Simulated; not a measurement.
Run report: Ti5Si, single-point calculation

System: Ti5Si (R32, 6 atoms in the cell).
Method: DFT PBEsol, scalar-relativistic, plane waves, PAW, no spin polarisation.

The structure derives from a Materials Project entry. It belongs to a series of runs on one base structure; here: the database's cell and atoms. Figures and captions count atoms from 1; the log counts them from 0 in places.

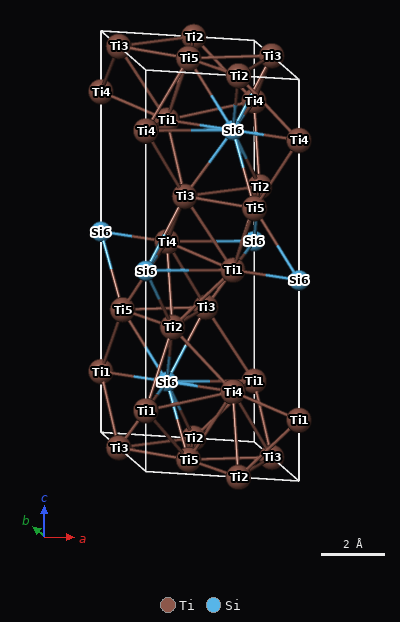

Figure 1. The input geometry (ball-and-stick view of the cell 3 times as large as that of the calculation, set on its symmetry axes, seen slightly off an axis; atoms are numbered from 1 in the order of the input).

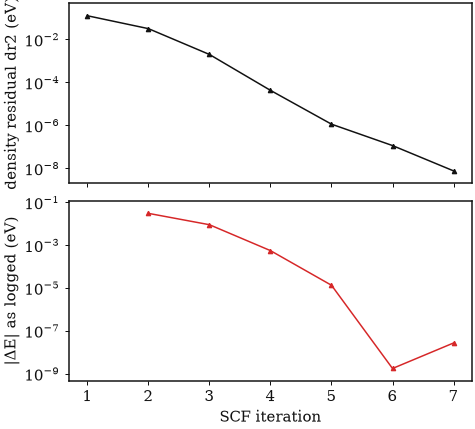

Figure 2. Convergence of the self-consistent field: density residual dr2 and size of the energy change against the SCF iteration. The residual falls at every step.

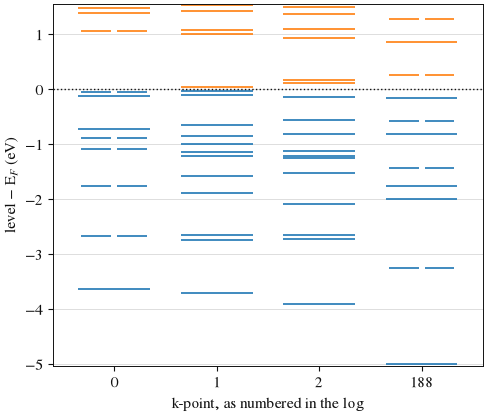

Figure 3. Kohn–Sham levels near the Fermi level (dotted) at the few k-points that the log prints; levels within 0.02 eV of each other stand side by side. The system is metallic on the full mesh.

The input that produced these results follows, with the program's output.

Input:
```yaml
crystal:
  lattice:
    - [2.5228393509, 1.4565619783, 4.4409048145]
    - [-2.5228393509, 1.4565619783, 4.4409048145]
    - [0.0, -2.9131239567, 4.4409048145]
  atoms:
    - { symbol: Ti, position: [0.15143967, 0.15143967, 0.15143967] }
    - { symbol: Ti, position: [0.60535, 0.39465, 0.0] }
    - { symbol: Ti, position: [0.0, 0.60535, 0.39465] }
    - { symbol: Ti, position: [0.84856033, 0.84856033, 0.84856033] }
    - { symbol: Ti, position: [0.39465, 0.0, 0.60535] }
    - { symbol: Si, position: [0.5, 0.5, 0.5] }
basis:
  ecutwfc: 420
kpoints:
  mp_grid: { grid: [12, 12, 12] }
hamiltonian:
  xc: pbesol
scf:
  occupations: { method: gaussian, width: 0.1 }
output:
  forces: true
  stress: true
  eigenvalues: true
  populations: true
```

Command:
```bash
dft run input.yaml --threads 1 --pin off --max-ram 2560MiB --backend cpu --events-out ev --progress --plain --runs-dir out
```

Output:
```
Engine: dft, x86_64-unknown-linux-gnu
Pseudopotentials: kind: paw
Pseudopotential: Ti, paw, valence charge 12, recommended cutoff 420 eV (normal), Ti.paw
Pseudopotential: Si, paw, valence charge 4, recommended cutoff 420 eV (normal), Si.paw
Functional definition: PBEsol
  exchange = pbesol_x
  correlation = pbesol_c
Crystal: 6 atoms, lattice volume = 97.913 Å³
Basis set: ecut = 420 eV, 1911 PW (Γ), exchange–correlation on 72×72×72 points (8 copies of the dense FFT grid, shifted against one another)
Bands: 39, of which v1, the nominal top of the filled ones, is band 32 counted from 1 (31 counted from 0)
Symmetry: 6 space group operations
Space group: R32 (ITA 155), of the structure as read, at distance tolerance 4.6e-5 Å
k-points: 189 of 1728 (time reversal used)
Non-local potential: Ti, projectors of the file, l = 0: 3, l = 1: 2, l = 2: 3, l = 3: 1
Non-local potential: Si, projectors of the file, l = 0: 2, l = 1: 2, l = 2: 2
PAW form: soft (Blöchl's): semilocal exchange-correlation on the pseudo side does not see the compensation charge
PAW frozen core: Ti, regenerated for the run's functional, and the local potential with it (the file was generated under x = pbe(κ = 0.804, μ = 0.2195149727645171), c = pbe(β = 0.06672455060314922))
PAW frozen core: Si, regenerated for the run's functional, and the local potential with it (the file was generated under x = pbe(κ = 0.804, μ = 0.2195149727645171), c = pbe(β = 0.06672455060314922))
PAW one-centre angular grid: Ti, 590 points (default); XC on 64 Gauss nodes
PAW one-centre angular grid: Si, 110 points (default); XC on 64 Gauss nodes
Initial density: superposition of atomic densities (neutral atoms: chi_scale 0, normalization atom), corrected by the library's trained network
Initial wavefunctions: pseudopotential atomic-orbital guess
Functional: x = pbesol(κ = 0.804, μ = 0.12345679012345678), c = pbesol(β = 0.046)
SCF iter   1: F=—  HF=-12992.965770 eV  |F-HF|=—  |Δ(HF+E_count)|=         —  Δρ=1.04e-2  dr2=1.25e-1  ethr=1.77e-3  ⟨swp⟩=7.0  Hψ=31574  notcnv=0
preconditioner: auto → Kerker (q_TF=auto, 2.542 Å⁻¹)  [metal: Δε(μ)=0.007 eV  Ē_g=3.347 eV  σ=0.100 eV  W_gap=0.04  n_scr=26 (ndim 8)  ℏωp=18.4 eV  f_vac=0.000  D(μ)=4.71/eV (n_scr^D=52)]
SCF iter   2: F=—  HF=-12992.935739 eV  |F-HF|=—  |Δ(HF+E_count)|=   3.00e-2  Δρ=4.62e-3  dr2=3.14e-2  ethr=1.96e-4  ⟨swp⟩=2.0  Hψ=11282  notcnv=0  defer=245
SCF iter   3: F=—  HF=-12992.926892 eV  |F-HF|=—  |Δ(HF+E_count)|=   8.85e-3  Δρ=1.04e-3  dr2=1.97e-3  ethr=4.90e-5  ⟨swp⟩=2.0  Hψ=8864  notcnv=0  defer=245
SCF iter   4: F=—  HF=-12992.926346 eV  |F-HF|=—  |Δ(HF+E_count)|=   5.46e-4  Δρ=1.70e-4  dr2=4.20e-5  ethr=3.08e-6  ⟨swp⟩=2.0  Hψ=9230  notcnv=0  defer=245
SCF iter   5: F=—  HF=-12992.926333 eV  |F-HF|=—  |Δ(HF+E_count)|=   1.32e-5  Δρ=3.52e-5  dr2=1.12e-6  ethr=6.56e-8  ⟨swp⟩=2.0  Hψ=9500  notcnv=0  defer=245
SCF iter   6: F=—  HF=-12992.926333 eV  |F-HF|=—  |Δ(HF+E_count)|=   1.72e-9  Δρ=9.81e-6  dr2=1.13e-7  ethr=1.56e-10  ⟨swp⟩=9.5  Hψ=29765  notcnv=0
SCF iter   7: F=-12992.926333 eV  HF=-12992.926333 eV  |F-HF|=5.07e-9  |Δ(HF+E_count)|=   2.67e-8  Δρ=2.64e-6  dr2=7.49e-9  ethr=1.56e-10  ⟨swp⟩=4.0  Hψ=22308  notcnv=0
SCF 1 converged in 7 iterations: F = -12992.926333 eV  dr2 = 7.49e-9
  greatest PAW one-centre occupation: 0.999 electrons in one spin orbital (limit 2), on the Ti atom at site 3 (counted from 0), in its partial waves of l = 0
SCF converged after 7 iterations
Free energy (F): -12992.926333 eV
Harris-Foulkes:  -12992.926333 eV  (|F-HF|=5.07e-9)
Internal energy: -12992.900495 eV  (E = F + TS)
E sigma→0 (E₀):  -12992.913414 eV
Entropy (-TS):   -0.025838 eV (-4.306 meV/atom)
Fermi energy:    13.199276 eV
--- Per-component energies (eV) ---
  E_band       = -754.783514
  E_kinetic    = 1406.012076
  E_local      = -4326.891715  (includes V_loc(G=0)·N_el)
  E_nonlocal   = 72.296878
  E_hartree    = 1803.495465
  E_xc         = -540.308853
  E_vxc        = -657.227416  (∫ρ·V_xc dr)
  E_paw        = -5611.999306  (= ΣΔE_a)
  E_vpaw       = -855.962355  (= ΣTr[D̂ρ^β])
  E_aug_tail   = 0.000572  (compensation charges beyond the density's cutoff)
  E_ewald      = -5796.234093
  E_core_change = 0.728482  (= ΣΔE_core)
  E_smearing   = -0.025838  (= −TS)
  E_closure    = 0.000000  (closes the sum)
  Σ components = -12992.926333   (vs F -12992.926333, Δ=0.00e0)
--- Forces (eV/Å), atoms counted from 1 ---
  atom   1  Ti     0.00000000    -0.00000000     0.03523758
  atom   2  Ti    -0.06668823     0.00000000     0.00000000
  atom   3  Ti     0.03334411    -0.05775370    -0.00000000
  atom   4  Ti     0.00000000     0.00000000    -0.03523758
  atom   5  Ti     0.03334411     0.05775370     0.00000000
  atom   6  Si     0.00000000     0.00000000     0.00000000
  max |Σ_I F_I| component: 6.94e-18 eV/Å
--- Stress (GPa, compression-positive) ---
       -4.387923       0.000000       0.000000
        0.000000      -4.387923       0.000000
        0.000000       0.000000      -4.453683
  P = ⅓ Tr σ = -4.4098 GPa (-44.098 kbar)
--- Band table (eV; the first three rows and the last of 189) ---
  k-point 0: bands = ["-43.2964", "-43.2208", "-43.0818", "-42.9460", "-42.9460", "-19.9046", "-19.8085", "-19.7646", "-19.7646", "-19.7061", "-19.6864", "-19.6864", "-19.4945", "-19.4945", "-19.2961", "-19.2961", "-19.2523", "-19.2357", "-18.9844", "-18.9844", "4.2664", "9.5609", "10.5208", "10.5208", "11.4353", "11.4465", "12.1147", "12.1147", "12.3049", "12.3049", "12.4816", "13.0831", "13.1508", "13.1508", "14.2657", "14.2657", "14.5936", "14.6765", "14.9424"]
  k-point 1: bands = ["-43.2948", "-43.2217", "-43.0803", "-42.9483", "-42.9460", "-19.9022", "-19.8099", "-19.7725", "-19.7601", "-19.7303", "-19.6694", "-19.6547", "-19.4968", "-19.4891", "-19.3113", "-19.2951", "-19.2524", "-19.2346", "-18.9944", "-18.9872", "4.3136", "9.4971", "10.4606", "10.5464", "11.3169", "11.6220", "11.9941", "12.0651", "12.2104", "12.3556", "12.5421", "13.0969", "13.1629", "13.2388", "14.1974", "14.2794", "14.6296", "14.7300", "14.8514"]
  k-point 2: bands = ["-43.2903", "-43.2242", "-43.0758", "-42.9550", "-42.9461", "-19.8968", "-19.8100", "-19.7826", "-19.7589", "-19.7462", "-19.6299", "-19.6116", "-19.5027", "-19.4759", "-19.3388", "-19.3010", "-19.2543", "-19.2371", "-19.0225", "-18.9948", "4.4482", "9.2974", "10.4728", "10.5549", "11.1117", "11.6730", "11.9532", "11.9780", "12.0840", "12.3894", "12.6409", "13.0552", "13.3071", "13.3752", "14.1269", "14.2888", "14.5659", "14.6971", "14.9062"]
  k-point 188: bands = ["-43.2753", "-43.2214", "-43.1029", "-42.9461", "-42.9461", "-19.8731", "-19.8118", "-19.8118", "-19.6877", "-19.6013", "-19.6013", "-19.5931", "-19.5105", "-19.5105", "-19.4532", "-19.3168", "-19.3090", "-19.3090", "-18.9915", "-18.9915", "5.2102", "8.2070", "9.9536", "9.9536", "11.2104", "11.4404", "11.7610", "11.7610", "12.3785", "12.6182", "12.6182", "13.0457", "13.4565", "13.4565", "14.0688", "14.4798", "14.4798", "14.8080", "14.8080"]
--- Löwdin populations: 6 sites ---
  site symbol       q [e]
     0     Ti     11.7037
     1     Ti     11.7872
     2     Ti     11.7872
     3     Ti     11.7037
     4     Ti     11.7872
     5     Si      4.5879
  spilling = 0.010045 (of n_electrons = 64.000000)
```

File populations.tsv:
```
# site	symbol	l	j	q
# orbitals = lowdin
# n_electrons = 64.000000
# spilling = 0.010045
0	Ti	0_3S	-	1.924739
0	Ti	0_4S	-	0.799319
0	Ti	1_3P	-	5.988926
0	Ti	2_3D	-	2.990754
1	Ti	0_3S	-	1.908291
1	Ti	0_4S	-	0.820738
1	Ti	1_3P	-	5.984494
1	Ti	2_3D	-	3.073726
2	Ti	0_3S	-	1.908291
2	Ti	0_4S	-	0.820738
2	Ti	1_3P	-	5.984494
2	Ti	2_3D	-	3.073726
3	Ti	0_3S	-	1.924739
3	Ti	0_4S	-	0.799319
3	Ti	1_3P	-	5.988926
3	Ti	2_3D	-	2.990754
4	Ti	0_3S	-	1.908291
4	Ti	0_4S	-	0.820738
4	Ti	1_3P	-	5.984494
4	Ti	2_3D	-	3.073726
5	Si	0_3S	-	1.328561
5	Si	1_3P	-	3.259370
```

Results in brief:

- outcome: converged
- space group (tolerance 0.01 Å): R32 (155)
- electrons treated: 64
- free energy: −12992.9263 eV
- Fermi energy: 13.199 eV
- gap on the k-point mesh: none (metallic)
- pressure: −4.41 GPa
- largest force (length of the vector): 0.067 eV/Å
- hardware: 1 thread of AMD EPYC (Zen 5), 32 GiB of memory available, shared host
- wall time: 25 s
- peak memory: 0.78 GiB
